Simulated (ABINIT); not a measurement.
**Positron calculation, with input and output: YSb (part 1 of 2)**

- system: YSb (Fm-3m, 2 atoms in the cell)
- method: Kohn-Sham DFT of a periodic cell, PBEsol, JTH PAW PBE v2.0, no spin polarisation (ABINIT 10.8.3)

The structure derives from an entry of the Crystallography Open Database.

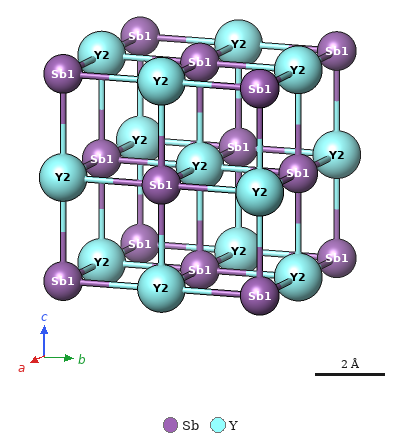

Figure 1. The structure as given in the input (ball-and-stick view of the cell 4 times as large as that of the calculation, set on its symmetry axes, seen slightly off an axis; atoms are numbered from 1 in the order of the input). An atom can appear more than once, as a periodic image. Near neighbours in the periodic cell (some may lie outside the picture): Sb has 6 Y at 3.09 to 3.10 Å; Y has 6 Sb at 3.09 to 3.10 Å.

The input:
```
# Datasets
ndtset 2

# Pseudopotentials
pp_dirpath "./"
pseudos "Sb.GGA_PBE-JTH.xml, Y.GGA_PBE-JTH.xml"

# Structure
acell 3*1.0 Angstrom
rprim
     0.0000000000     3.0950000000     3.0950000000
     3.0950000000     0.0000000000     3.0950000000
     3.0950000000     3.0950000000     0.0000000000
ntypat 2
znucl 51 39
natom 2
typat 1 2
xred
            0.0            0.0            0.0
            1/2            1/2            1/2

# Plane-wave basis
ecut 13.0
pawecutdg 26.0

# Exchange and correlation
ixc -116133

# SCF cycle
nstep 80

# Output
iomode 3
prteig 0
prtebands 0
prtwf 0

# Dataset 1: electrons
kptopt1 1
ngkpt1 6 6 6
nshiftk1 1
shiftk1 0.0 0.0 0.0
nband1 17
occopt1 3
tsmear1 0.00183747
tolvrs1 1.0e-10
prtden1 1

# Dataset 2: positron in the electrons' density
positron2 1
ixcpositron2 31
getden2 1
kptopt2 0
nkpt2 1
kpt2 0.0 0.0 0.0
nband2 1
occopt2 2
occ2 1.0
posocc2 1.0
toldfe2 1.0e-7
nline2 10
nnsclo2 2
optforces2 0
optstress2 0
prtden2 0
```

Run on 1 thread of Intel Xeon @ 2.50GHz (Skylake/Cascade Lake), 32 GiB of memory available, shared host.

Launched with:
```bash
abinit run.abi > log 2>&1
```

What the program printed:
```
.Version 10.8.3 of ABINIT
 DATASET    1 : space group Fm -3 m (#225); Bravais cF (face-center cubic)
================================================================================
 Values of the parameters that define the memory need for DATASET  1.
     intxc =       0    ionmov =       0      iscf =      17    lmnmax =      18
     lnmax =       6     mgfft =      30  mpssoang =       3    mqgrid =    3001
     natom =       2  nloc_mem =       2    nspden =       1   nspinor =       1
    nsppol =       1      nsym =      48    n1xccc =       1    ntypat =       2
    occopt =       3   xclevel =       2
       mpw =         911          nfft =       27000          nkpt =          16
 PAW method is used; the additional fine FFT grid is defined by:
   mgfftf=        40    nfftf =     64000
================================================================================
================================================================================

 DATASET    2 : space group Fm -3 m (#225); Bravais cF (face-center cubic)
================================================================================
 Values of the parameters that define the memory need for DATASET  2.
     intxc =       0    ionmov =       0      iscf =      17    lmnmax =      18
     lnmax =       6     mgfft =      30  mpssoang =       3    mqgrid =    3001
     natom =       2  nloc_mem =       2    nspden =       1   nspinor =       1
    nsppol =       1      nsym =      48    n1xccc =       1    ntypat =       2
    occopt =       2   xclevel =       2
       mpw =         447          nfft =       27000          nkpt =           1
 PAW method is used; the additional fine FFT grid is defined by:
   mgfftf=        40    nfftf =     64000
================================================================================
================================================================================

--------------------------------------------------------------------------------
------------- Echo of variables that govern the present computation ------------
--------------------------------------------------------------------------------
 -outvars: echo values of preprocessed input variables --------
            acell      1.8897261259E+00  1.8897261259E+00  1.8897261259E+00 Bohr
              amu      1.21753000E+02  8.89058500E+01
             ecut      1.30000000E+01 Hartree
           getden1          0
           getden2          1
              ixc     -116133
      ixcpositron1          1
      ixcpositron2         31
           jdtset        1    2
           kptopt1          1
           kptopt2          0
         kptrlatt        6    0    0      0    6    0      0    0    6
          kptrlen1     4.96278852E+01
          kptrlen2     3.00000000E+01
            natom           2
            nband1         17
            nband2          1
           ndtset           2
            ngfft          30      30      30
          ngfftdg          40      40      40
             nkpt1         16
             nkpt2          1
            nline1          4
            nline2         10
           nnsclo1          0
           nnsclo2          2
            nstep          80
             nsym          48
           ntypat           2
           occopt1          3
           occopt2          2
        optforces1          2
        optforces2          0
        optstress1          1
        optstress2          0
        pawecutdg      2.60000000E+01 Hartree
         positron1          0
         positron2          1
           prtden1          1
           prtden2          0
        prtebands           0
           prteig           0
            prtwf           0
            rprim      0.0000000000E+00  3.0950000000E+00  3.0950000000E+00
                       3.0950000000E+00  0.0000000000E+00  3.0950000000E+00
                       3.0950000000E+00  3.0950000000E+00  0.0000000000E+00
           shiftk1     0.00000000E+00  0.00000000E+00  0.00000000E+00
           shiftk2     5.00000000E-01  5.00000000E-01  5.00000000E-01
          spgroup         225
           toldfe1     0.00000000E+00 Hartree
           toldfe2     1.00000000E-07 Hartree
           tolvrs1     1.00000000E-10
           tolvrs2     0.00000000E+00
           tsmear1     1.83747000E-03 Hartree
           tsmear2     1.00000000E-02 Hartree
            typat      1  2
           useylm           1
           xangst      0.0000000000E+00  0.0000000000E+00  0.0000000000E+00
                       3.0950000000E+00  3.0950000000E+00  3.0950000000E+00
            xcart      0.0000000000E+00  0.0000000000E+00  0.0000000000E+00
                       5.8487023597E+00  5.8487023597E+00  5.8487023597E+00
             xred      0.0000000000E+00  0.0000000000E+00  0.0000000000E+00
                       5.0000000000E-01  5.0000000000E-01  5.0000000000E-01
            znucl       51.00000   39.00000

================================================================================

 chkinp: Checking input parameters for consistency, jdtset=   1.

 chkinp: Checking input parameters for consistency, jdtset=   2.

================================================================================
== DATASET  1 ==================================================================

--- !DatasetInfo
iteration_state: {dtset: 1, }
dimensions: {natom: 2, nkpt: 16, mband: 17, nsppol: 1, nspinor: 1, nspden: 1, mpw: 911, }
cutoff_energies: {ecut:  13.0, pawecutdg:  26.0, }
electrons: {nelect:   2.60000000E+01, charge:   0.00000000E+00, occopt:   3.00000000E+00, tsmear:   1.83747000E-03, }
meta: {optdriver: 0, ionmov: 0, optcell: 0, iscf: 17, paral_kgb: 0, }
...

 Real(R)+Recip(G) space primitive vectors, cartesian coordinates (Bohr,Bohr^-1):
 R(1)=  0.0000000  5.8487024  5.8487024  G(1)= -0.0854890  0.0854890  0.0854890
 R(2)=  5.8487024  0.0000000  5.8487024  G(2)=  0.0854890 -0.0854890  0.0854890
 R(3)=  5.8487024  5.8487024  0.0000000  G(3)=  0.0854890  0.0854890 -0.0854890
 Unit cell volume ucvol=  4.0013686E+02 bohr^3
 Angles (23,13,12)=  6.00000000E+01  6.00000000E+01  6.00000000E+01 degrees

 Coarse grid specifications (used for wave-functions):

 getcut: wavevector=  0.0000  0.0000  0.0000  ngfft=  30  30  30
         ecut(hartree)=     13.000   => boxcut(ratio)=   2.23713

 getcut : COMMENT -
  Note that boxcut > 2.2 ; recall that boxcut=Gcut(box)/Gcut(sphere) = 2
  is sufficient for exact treatment of convolution.
  Such a large boxcut is a waste : you could raise ecut
  e.g. ecut=   16.265494 Hartrees makes boxcut=2

 Fine grid specifications (used for densities):

 getcut: wavevector=  0.0000  0.0000  0.0000  ngfft=  40  40  40
         ecut(hartree)=     26.000   => boxcut(ratio)=   2.10685

--- Pseudopotential description ------------------------------------------------
- pspini: atom type   1  psp file is ./Sb.GGA_PBE-JTH.xml
 Pseudopotential format is: paw10
 basis_size (lnmax)=  6 (lmn_size= 18), orbitals=   0   0   1   1   2   2
 Spheres core radius: rc_sph= 2.40089151
 Shapefunction is BESSEL type: shapef(r,l)=aa(1,l)*jl(q(1,l)*r)+aa(2,l)*jl(q(2,l)*r)
 Radius for shape functions =  2.00542650
 Compensation charge density is not taken into account in XC energy/potential

- pspini: atom type   2  psp file is ./Y.GGA_PBE-JTH.xml
 Pseudopotential format is: paw10
 basis_size (lnmax)=  6 (lmn_size= 18), orbitals=   0   0   1   1   2   2
 Spheres core radius: rc_sph= 2.22006614
 Shapefunction is BESSEL type: shapef(r,l)=aa(1,l)*jl(q(1,l)*r)+aa(2,l)*jl(q(2,l)*r)
 Radius for shape functions =  1.86063522
 Compensation charge density is not taken into account in XC energy/potential

   1.05735401E+03                                ecore*ucvol(ha*bohr**3)
--------------------------------------------------------------------------------

================================================================================

--- !BeginCycle
iteration_state: {dtset: 1, }
solver: {iscf: 17, nstep: 80, nline: 4, wfoptalg: 10, }
tolerances: {tolvrs: 1.00E-10, }
...

     iter   Etot(hartree)      deltaE(h)  residm     nres2
 ETOT  1  -120.99927463167    -1.210E+02 9.651E-01 2.640E+00
 ETOT  2  -121.40384074434    -4.046E-01 4.323E-02 9.284E-01
 ETOT  3  -121.40239971897     1.441E-03 1.061E-02 2.999E-01
 ETOT  4  -121.40188244690     5.173E-04 1.583E-03 4.242E-03
 ETOT  5  -121.40188637202    -3.925E-06 2.776E-03 1.551E-03
 ETOT  6  -121.40188548446     8.876E-07 5.868E-04 1.143E-04
 ETOT  7  -121.40188535275     1.317E-07 7.475E-04 1.691E-06
 ETOT  8  -121.40188536086    -8.109E-09 4.504E-04 9.358E-07
 ETOT  9  -121.40188536037     4.901E-10 3.465E-04 1.001E-07
 ETOT 10  -121.40188536047    -1.043E-10 2.483E-04 2.483E-09
 ETOT 11  -121.40188536050    -2.908E-11 1.618E-04 1.037E-10
 ETOT 12  -121.40188536050    -4.150E-12 1.077E-04 2.795E-11

 At SCF step   12       nres2   =  2.79E-11 < tolvrs=  1.00E-10 =>converged.

 Cartesian components of stress tensor (hartree/bohr^3)
  sigma(1 1)=  1.00331015E-04  sigma(3 2)=  0.00000000E+00
  sigma(2 2)=  1.00331015E-04  sigma(3 1)=  0.00000000E+00
  sigma(3 3)=  1.00331015E-04  sigma(2 1)=  0.00000000E+00

--- !ResultsGS
iteration_state: {dtset: 1, }
comment   : Summary of ground state results
lattice_vectors:
- [  0.0000000,   5.8487024,   5.8487024, ]
- [  5.8487024,   0.0000000,   5.8487024, ]
- [  5.8487024,   5.8487024,   0.0000000, ]
lattice_lengths: [   8.27131,    8.27131,    8.27131, ]
lattice_angles: [ 60.000,  60.000,  60.000, ] # degrees, (23, 13, 12)
lattice_volume:   4.0013686E+02
convergence: {deltae: -4.150E-12, res2:  2.795E-11, residm:  1.077E-04, diffor: null, }
etotal    :  -1.21401885E+02
entropy   :   0.00000000E+00
fermie    :   2.60459188E-01
cartesian_stress_tensor: # hartree/bohr^3
- [  1.00331015E-04,   0.00000000E+00,   0.00000000E+00, ]
- [  0.00000000E+00,   1.00331015E-04,   0.00000000E+00, ]
- [  0.00000000E+00,   0.00000000E+00,   1.00331015E-04, ]
pressure_GPa:  -2.9518E+00
xred      :
- [  0.0000E+00,   0.0000E+00,   0.0000E+00, Sb]
- [  5.0000E-01,   5.0000E-01,   5.0000E-01,  Y]
cartesian_forces: # hartree/bohr
- [ -0.00000000E+00,  -0.00000000E+00,  -0.00000000E+00, ]
- [ -0.00000000E+00,  -0.00000000E+00,  -0.00000000E+00, ]
force_length_stats: {min:   0.00000000E+00, max:   0.00000000E+00, mean:   0.00000000E+00, }
...

 Integrated electronic density in atomic spheres:
 ------------------------------------------------
 Atom  Sphere_radius  Integrated_density
    1        2.40089         12.59751473
    2        2.22007          8.04627628

================================================================================

 ----iterations are completed or convergence reached----
```
